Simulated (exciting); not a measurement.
# The F K absorption edge of KAsF₆: the core exciton

KAsF₆ (space group R3̄m, No. 166), with a = 7.352 Å and c = 7.235 Å. The all-electron program exciting solved the Bethe–Salpeter equation for the F K edge on LDA bands, with 43 empty bands on 3 × 3 × 3 k-points and a Lorentzian half width of 0.45 eV. The legend names which part of the interaction between the excited electron and the core hole is kept.

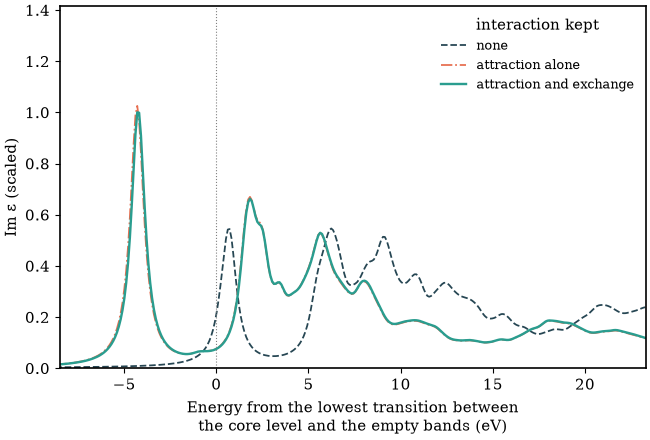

Of the absorption drawn, the part below 3 eV rises from 14 to 38 %: the attraction between the electron and the hole moves weight down. The maximum at −4.2 eV lies under the onset: there the electron is bound to the core hole. On 27 k-points such energies aren't converged. Small wiggles at higher energy come partly from the coarse mesh.

Values given without a source come from calculations.

Measured cost of this study's runs, whether or not they are used above (exciting, LDA, LAPW, KAsF6, 8 atoms, k-mesh 3×3×3), on shared hosts:

| run | empty bands | hardware | runs | wall time |
| --- | --- | --- | --- | --- |
| SCF | – | 4 MPI ranks of Arm Neoverse V2 | 2 | 2.4 to 4.9 min each |
| core-level BSE | 43 | 4 MPI ranks of Arm Neoverse V2 | 1 | 23 min |
| independent-particle core spectrum, from stored matrix elements | 43 | 4 threads of Arm Neoverse V2 | 1 | 1.5 s |
| core-level BSE without exchange, from stored matrix elements | 43 | 4 threads of Arm Neoverse V2 | 1 | 7.5 s |

Each time is that of one step. Some steps read the files of earlier runs, which need not all be listed here.
